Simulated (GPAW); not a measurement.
NbInO4 (P2/c), treated twice.

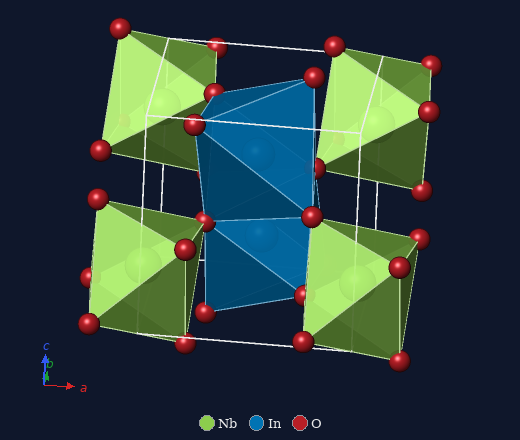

The structure (niobium green, indium blue, oxygen red). Some periodic images of atoms are drawn too.

```xyz
12
Lattice="4.8355 0.0000 0.0000 0.0000 5.7709 0.0000 -0.1014 0.0000 5.1430" Properties=species:S:1:pos:R:3 pbc="T T T"
Nb   -0.0254    1.0266    1.2857
Nb   -0.0761    4.7443    3.8572
In    2.3924    3.9386    1.2857
In    2.3417    1.8323    3.8572
O     1.1658    3.5664    4.6338
O     3.5175    3.5664    3.0807
O     3.5682    2.2045    0.5092
O     1.2166    2.2045    2.0623
O     1.0049    5.1823    2.2526
O     3.7799    5.1823    0.3189
O     3.7292    0.5886    2.8904
O     0.9541    0.5886    4.8241
```

The cell and positions come from the Crystallography Open Database and are kept as given unless a step says otherwise.

The first (GPAW, G0W0 on LDA, PAW, 4×2×4 mesh, 115 bands, screening to 50 eV, Godby-Needs plasmon pole) moved the gap on the mesh from 3.24 eV to 5.31 eV.

What gap does the second give (GPAW, G0W0 on LDA, PAW, 4×2×4 mesh, 115 bands, screening to 50 eV, multipole)?

5.26 eV, that is −0.04 eV from the first. These two treatments agree here; that need not hold for other pole counts or grids.

These stock PAW sets were not made for GW.

The 4×2×4 mesh is coarse for this cell, which bears on the long-range parts of exchange and screening.

Wall times in the study that this comes from, which may hold more runs than are used here (GPAW, LDA, NbInO4, 12 atoms, k-mesh 4×2×4, cutoff 600 eV), all on 4 MPI ranks of Arm Neoverse V1, shared host:

| run | bands | screening cutoff | frequencies | wall time |
| --- | --- | --- | --- | --- |
| states at fixed density | 125 | – | – | 2.1 min |
| G0W0 | 115 | 50 eV | plasmon pole | 4.3 min |
| G0W0 | 115 | 50 eV | – | 4.9 min |

Each time is that of one step. Some steps read the files of earlier runs, which need not all be listed here.

[Paths, hosts, dates, memory and timing lines, banners, echoed tables and standing remarks are left out of the program output.]

[Logs are printed without paths, hosts, clocks, repeated set-up lines and the standing remarks that a program may print on its own settings, such as how far it seeks lower states.]

[Runs of the session that timed out or met a known fault of the program may be left out.]

[Hosts, paths, dates, database ids (printed as entryN), source tags and the programs' standing remarks are cut or masked in the printed files.]
